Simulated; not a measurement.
# C₄H₈O: one molecule under many settings, part 2 of 2

Gaussian basis; the settings change from run to run. Earlier steps stand in the parts before.

## Step 6: PBE-QIDH/6-31G*

Options: coordinates scaled by 1.25.

Input file in.yaml:

```yaml
crystal:
  periodic: [false, false, false]
  atoms:
    - {symbol: C, position_ang: [-1.725531, -0.078068, 0.224471]}
    - {symbol: C, position_ang: [0.159285, -0.378950, 0.273107]}
    - {symbol: C, position_ang: [0.950754, -0.411591, -1.447091]}
    - {symbol: C, position_ang: [0.955962, 0.895435, 1.404645]}
    - {symbol: O, position_ang: [2.092978, 1.798983, 1.030613]}
    - {symbol: H, position_ang: [-2.351307, -1.080268, -0.457747]}
    - {symbol: H, position_ang: [-2.262056, -0.027466, 1.480069]}
    - {symbol: H, position_ang: [-2.009903, 1.100757, -0.405423]}
    - {symbol: H, position_ang: [0.366654, -1.584223, 0.904404]}
    - {symbol: H, position_ang: [0.762054, 0.780468, -2.085425]}
    - {symbol: H, position_ang: [2.295548, -0.622146, -1.369033]}
    - {symbol: H, position_ang: [0.397902, -1.398365, -2.211154]}
    - {symbol: H, position_ang: [0.393283, 0.962062, 2.677063]}
basis:
  gaussian: {orbitals: "6-31G*"}
hamiltonian: {xc: {name: PBE-QIDH}}
output: {forces: true}
```

Command:

```sh
dft run in.yaml --threads 4 --pin off --events-out ev --progress --plain --max-ram 10444MiB
```

The program printed:

```text
Functional definition: PBE-QIDH
  name "PBE-QIDH"
  cite "Brémond, Sancho-García, Pérez-Jiménez & Adamo, J. Chem. Phys. 141, 031101 (2014) doi:10.1063/1.4890314"
  cite "Perdew, Burke & Ernzerhof, Phys. Rev. Lett. 77, 3865 (1996) doi:10.1103/PhysRevLett.77.3865"
  parameter a = 3^(-1/3)
  parameter c = 1/3
  exchange = (1 - a)*pbe_x + a*exact_x
  correlation = (1 - c)*pbe_c + c*(mp2_os + mp2_ss)
965 factors; integrals over basis functions are off by at most 9.9e-4 eV
mean field evaluation 1: about -6287.8741 eV, gradient 4.8e1 eV
mean field evaluation 2: about -6287.8686 eV, gradient 4.8e1 eV
mean field evaluation 4: about -6293.3082 eV, gradient 5.4e0 eV
mean field evaluation 8: about -6293.4244 eV, gradient 7.2e-1 eV
mean field evaluation 16: about -6293.4272 eV, gradient 7.0e-4 eV
mean field -6293.42720545 eV, -231.2791839619 hartree, gradient 9.9e-7 eV, S^2 0.000000; 0 other end points of the search recorded, 0 dependent functions left out; unrestricted orbitals would lower it
5 core orbitals not correlated: weight in the atoms' cores, before any rotation towards them, 1.000 or more for the frozen orbitals, at most 0.000 for the correlated occupied ones
reference -6293.42721321 eV, -231.2791842475 hartree; 15, 15 occupied and 71, 71 virtual orbitals, 965 factors
second order -24.91345526 eV of doubles, -0.00000000 eV of singles
the calculation of the forces begins
Total energy: -6301.73169830 eV, -231.5843684455 hartree
Atom 0 at    -1.725531    -0.078068     0.224471 Å, force    -0.652099     0.285611    -0.176446 eV/Å
Atom 1 at     0.159285    -0.378950     0.273107 Å, force     0.071886    -0.514784     0.375509 eV/Å
Atom 2 at     0.950754    -0.411591    -1.447091 Å, force     0.266406     0.318854    -0.541747 eV/Å
Atom 3 at     0.955962     0.895435     1.404645 Å, force     4.343291     3.671804    -1.473874 eV/Å
Atom 4 at     2.092978     1.798983     1.030613 Å, force    -8.516917    -6.822359     2.721410 eV/Å
Atom 5 at    -2.351307    -1.080268    -0.457747 Å, force     2.413623     3.484552     2.411665 eV/Å
Atom 6 at    -2.262056    -0.027466     1.480069 Å, force     2.076848    -0.207825    -4.381497 eV/Å
Atom 7 at    -2.009903     1.100757    -0.405423 Å, force     1.167459    -4.196855     2.241689 eV/Å
Atom 8 at     0.366654    -1.584223     0.904404 Å, force    -0.698130     4.178690    -2.178895 eV/Å
Atom 9 at     0.762054     0.780468    -2.085425 Å, force     0.577423    -4.231891     2.436676 eV/Å
Atom 10 at     2.295548    -0.622146    -1.369033 Å, force    -4.856914     0.733803    -0.056494 eV/Å
Atom 11 at     0.397902    -1.398365    -2.211154 Å, force     1.849632     3.462081     2.888001 eV/Å
Atom 12 at     0.393283     0.962062     2.677063 Å, force     1.957492    -0.161680    -4.265997 eV/Å
Dipole moment:    -0.531553    -0.451888    -0.014451 e Å
```

Wall time 2.5 s (4 threads of Intel Xeon Platinum 8375C at 2.90GHz, shared host).

Largest force 11.247 eV/Å, dipole 3.35 D.

## Step 7: BCCD(T)/6-31G

This run has correlated electrons set to outside_noble_gas.

Input file in.yaml:

```yaml
crystal:
  periodic: [false, false, false]
  atoms:
    - {symbol: C, position_ang: [-1.380425, -0.062455, 0.179577]}
    - {symbol: C, position_ang: [0.127428, -0.303160, 0.218485]}
    - {symbol: C, position_ang: [0.760604, -0.329273, -1.157673]}
    - {symbol: C, position_ang: [0.764770, 0.716348, 1.123716]}
    - {symbol: O, position_ang: [1.674383, 1.439187, 0.824491]}
    - {symbol: H, position_ang: [-1.881046, -0.864215, -0.366198]}
    - {symbol: H, position_ang: [-1.809645, -0.021973, 1.184056]}
    - {symbol: H, position_ang: [-1.607922, 0.880605, -0.324339]}
    - {symbol: H, position_ang: [0.293323, -1.267379, 0.723524]}
    - {symbol: H, position_ang: [0.609644, 0.624375, -1.668340]}
    - {symbol: H, position_ang: [1.836438, -0.497717, -1.095226]}
    - {symbol: H, position_ang: [0.318321, -1.118692, -1.768923]}
    - {symbol: H, position_ang: [0.314627, 0.769649, 2.141650]}
basis:
  gaussian: {orbitals: 6-31G}
hamiltonian: {xc: {name: HF}}
correlation: {method: bccd_t, electrons: outside_noble_gas}
```

Launched as before.

The program printed:

```text
Functional definition: HF
  name "HF"
  cite "Fock, Z. Phys. 61, 126 (1930) doi:10.1007/BF01340294"
  parent pbe
  exchange = exact_x
  correlation = 0
839 factors; integrals over basis functions are off by at most 2.0e-4 eV
mean field evaluation 1: about -6278.9645 eV, gradient 3.8e1 eV
mean field evaluation 2: about -6278.9679 eV, gradient 3.8e1 eV
mean field evaluation 4: about -6282.5103 eV, gradient 4.1e0 eV
mean field evaluation 8: about -6282.5813 eV, gradient 1.7e-1 eV
mean field evaluation 16: about -6281.1868 eV, gradient 2.8e1 eV
mean field -6282.58144584 eV, -230.8806096479 hartree, gradient 2.0e-6 eV, S^2 0.000000; 0 other end points of the search recorded, 0 dependent functions left out
5 core orbitals not correlated: weight in the atoms' cores, before any rotation towards them, 1.000 or more for the frozen orbitals, at most 0.000 for the correlated occupied ones
reference -6282.58144584 eV, -230.8806096479 hartree; 15, 15 occupied and 41, 41 virtual orbitals, 839 factors
second order -13.27085189 eV of doubles, -0.00000000 eV of singles
cycle   1  -13.80544900 eV  change   -5.3e-1 eV  update   1.0e-1
cycle   2  -14.24813618 eV  change   -4.4e-1 eV  update   3.9e-2
cycle   3  -14.42585811 eV  change   -1.8e-1 eV  update   2.1e-2
cycle   4  -14.43824885 eV  change   -1.2e-2 eV  update   5.0e-3
cycle   5  -14.43969710 eV  change   -1.4e-3 eV  update   1.8e-3
cycle   6  -14.44008004 eV  change   -3.8e-4 eV  update   4.9e-4
cycle   7  -14.43980225 eV  change    2.8e-4 eV  update   1.8e-4
cycle   8  -14.43979281 eV  change    9.4e-6 eV  update   6.3e-5
cycle   9  -14.43981158 eV  change   -1.9e-5 eV  update   2.8e-5
perturbative correction -0.41066345 eV, -0.0150916033 hartree
Total energy: -6297.43192087 eV, -231.4263545393 hartree
```

It took 1.1 s on 4 threads of Intel Xeon Platinum 8375C at 2.90GHz, shared host.

## Step 8: r2SCANh/def2-TZVPP

This run has charge +1, multiplicity 2, atoms shaken by 0.15 Å, finite nuclei.

Input file in.yaml:

```yaml
crystal:
  periodic: [false, false, false]
  atoms:
    - {symbol: C, position_ang: [-1.400645, -0.072681, -0.028199]}
    - {symbol: C, position_ang: [0.110587, -0.554945, 0.213414]}
    - {symbol: C, position_ang: [0.754109, -0.360119, -1.134673]}
    - {symbol: C, position_ang: [0.565478, 0.720323, 1.264799]}
    - {symbol: O, position_ang: [1.633771, 1.553158, 0.833227]}
    - {symbol: H, position_ang: [-1.900502, -0.764628, -0.329967]}
    - {symbol: H, position_ang: [-1.791382, 0.093452, 1.369801]}
    - {symbol: H, position_ang: [-1.817191, 0.903980, -0.274011]}
    - {symbol: H, position_ang: [0.365348, -1.436968, 0.509521]}
    - {symbol: H, position_ang: [0.590077, 0.548627, -1.518262]}
    - {symbol: H, position_ang: [2.168791, -0.518517, -1.333174]}
    - {symbol: H, position_ang: [0.254742, -1.090145, -1.691311]}
    - {symbol: H, position_ang: [0.299201, 0.795137, 1.918938]}
basis:
  gaussian: {orbitals: def2-TZVPP, nuclear_model: gaussian}
total_charge: 1
magnetization: {spin_polarized: true, initial_magnetization: 1}
hamiltonian: {xc: {name: r2SCANh}}
```

Same command.

The program printed:

```text
Functional definition: r2SCANh
  name "r2SCANh"
  cite "Bursch, Neugebauer, Ehlert & Grimme, J. Chem. Phys. 156, 134105 (2022) doi:10.1063/5.0086040"
  cite "Furness, Kaplan, Ning, Perdew & Sun, J. Phys. Chem. Lett. 11, 8208 (2020) doi:10.1021/acs.jpclett.0c02405"
  cite "Furness, Kaplan, Ning, Perdew & Sun, J. Phys. Chem. Lett. 11, 9248 (2020) doi:10.1021/acs.jpclett.0c03077"
  parent r2scan
  parameter a = 0.1
  parameter k0 = 0.174
  parameter k1 = 0.065
  parameter a1 = 4.9479
  exchange = (1 - a)*r2scan_x(k0 = k0, k1 = k1, a1 = a1) + a*exact_x
  correlation = r2scan_c
1343 factors; their error is unknown
mean field evaluation 1: about -6286.0445 eV, gradient 5.6e1 eV
mean field evaluation 2: about -6264.5584 eV, gradient 8.7e1 eV
mean field evaluation 4: about -6299.6561 eV, gradient 2.3e1 eV
mean field evaluation 8: about -6302.2321 eV, gradient 2.7e0 eV
mean field evaluation 16: about -6302.2614 eV, gradient 3.8e-2 eV
mean field evaluation 32: about -6302.2614 eV, gradient 7.7e-5 eV
mean field -6302.26143330 eV, -231.6038358476 hartree, gradient 1.0e-5 eV, S^2 0.775408; 3 other end points of the search recorded, 0 dependent functions left out
reference -6302.26144555 eV, -231.6038362978 hartree; 20, 19 occupied and 247, 248 virtual orbitals, 1343 factors
Total energy: -6302.26144555 eV, -231.6038362978 hartree
```

Run time: 12 s. Hardware: 4 threads of Intel Xeon Platinum 8375C at 2.90GHz, shared host; peak memory 0.92 GiB.

⟨S²⟩ 0.775.

## Step 9: B97/STO-3G

Input file in.yaml:

```yaml
crystal:
  periodic: [false, false, false]
  atoms:
    - {symbol: C, position_ang: [-1.380425, -0.062455, 0.179577]}
    - {symbol: C, position_ang: [0.127428, -0.303160, 0.218485]}
    - {symbol: C, position_ang: [0.760604, -0.329273, -1.157673]}
    - {symbol: C, position_ang: [0.764770, 0.716348, 1.123716]}
    - {symbol: O, position_ang: [1.674383, 1.439187, 0.824491]}
    - {symbol: H, position_ang: [-1.881046, -0.864215, -0.366198]}
    - {symbol: H, position_ang: [-1.809645, -0.021973, 1.184056]}
    - {symbol: H, position_ang: [-1.607922, 0.880605, -0.324339]}
    - {symbol: H, position_ang: [0.293323, -1.267379, 0.723524]}
    - {symbol: H, position_ang: [0.609644, 0.624375, -1.668340]}
    - {symbol: H, position_ang: [1.836438, -0.497717, -1.095226]}
    - {symbol: H, position_ang: [0.318321, -1.118692, -1.768923]}
    - {symbol: H, position_ang: [0.314627, 0.769649, 2.141650]}
basis:
  gaussian: {orbitals: STO-3G}
hamiltonian: {xc: {name: B97}}
```

Same command.

The program printed:

```text
Functional definition: B97
  name "B97"
  cite "Becke, J. Chem. Phys. 107, 8554 (1997) doi:10.1063/1.475007"
  parameter cx = 0.1943
  parameter cx0 = 0.8094
  parameter cx1 = 0.5073
  parameter cx2 = 0.7481
  parameter css0 = 0.1737
  parameter css1 = 2.3487
  parameter css2 = -2.4868
  parameter cos0 = 0.9454
  parameter cos1 = 0.7471
  parameter cos2 = -4.5961
  exchange = spin_sum(e_x_unif_s*poly(b97_u_x, cx0, cx1, cx2)) + cx*exact_x
  correlation = spin_sum(e_c_pw_same_spin*poly(b97_u_same, css0, css1, css2))
      + integral(e_c_pw_opposite_spin*poly(b97_u_opposite, cos0, cos1, cos2))
468 factors; integrals over basis functions are off by at most 3.9e-5 eV
mean field evaluation 1: about -6242.1988 eV, gradient 2.5e1 eV
mean field evaluation 2: about -6236.4327 eV, gradient 5.6e1 eV
mean field evaluation 4: about -6244.0081 eV, gradient 5.6e-1 eV
mean field evaluation 8: about -6243.9423 eV, gradient 1.6e-2 eV
mean field -6243.94233285 eV, -229.4606484360 hartree, gradient 6.2e-5 eV, S^2 0.000000; 0 other end points of the search recorded, 0 dependent functions left out
reference -6243.94234748 eV, -229.4606489739 hartree; 20, 20 occupied and 13, 13 virtual orbitals, 468 factors
Total energy: -6243.94234748 eV, -229.4606489739 hartree
```

Run time: 0.8 s. Hardware: 4 threads of Intel Xeon Platinum 8375C at 2.90GHz, shared host.

## Step 10: All runs side by side

```csv
level,charge,multiplicity,geometry,functions,energy (eV),time
RPBE/def2-SVPD,0,1,relaxed,167,-6321.482,2.1 s
BHLYP/cc-pVDZ,0,1,relaxed,110,-6321.941,0.85 s
wB97X-V/6-31G,0,1,relaxed,61,-6321.583,15 s
CAM-B3LYP/def2-SVP,0,1,scaled,110,-6317.030,0.9 s
PBE-QIDH/6-31G*,0,1,scaled,91,-6301.732,2.5 s
BCCD(T)/6-31G,0,1,relaxed,61,-6297.432,1.1 s
r2SCANh/def2-TZVPP,1,2,shaken,267,-6302.261,12 s
B97/STO-3G,0,1,relaxed,33,-6243.942,0.8 s
```

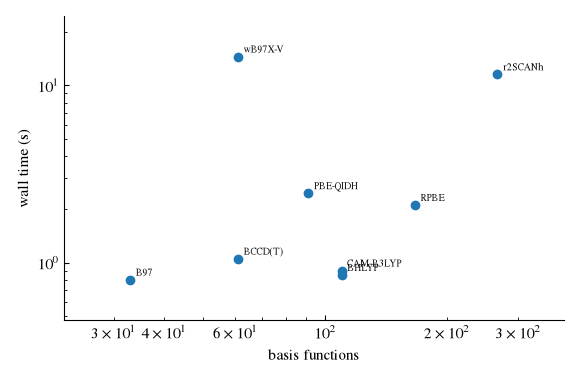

Wall time against the number of basis functions (shared host).

## Step 11: What came out

This closing draws on all 2 parts.

```
                                         quantity                value
                                             runs                    8
                                         quickest    B97/STO-3G, 0.8 s
                                          slowest  wB97X-V/6-31G, 15 s
spread of total energies, same state and geometry              78.0 eV
                  dipole, same state and geometry       2.68 to 2.85 D
```

What this shows: Run time spans a factor of 18, from B97/STO-3G to wB97X-V/6-31G. The jobs differ in tasks and options as well as level. Total energies at one charge and spin differ by 78 eV between levels, so only differences within one level mean anything. At the PBE0-D4/def2-TZVP geometry and in the same state, runs without warnings or point charges leave forces up to 3.01 eV/Å (wB97X-V/6-31G), against 11.2 eV/Å where the atoms were moved.
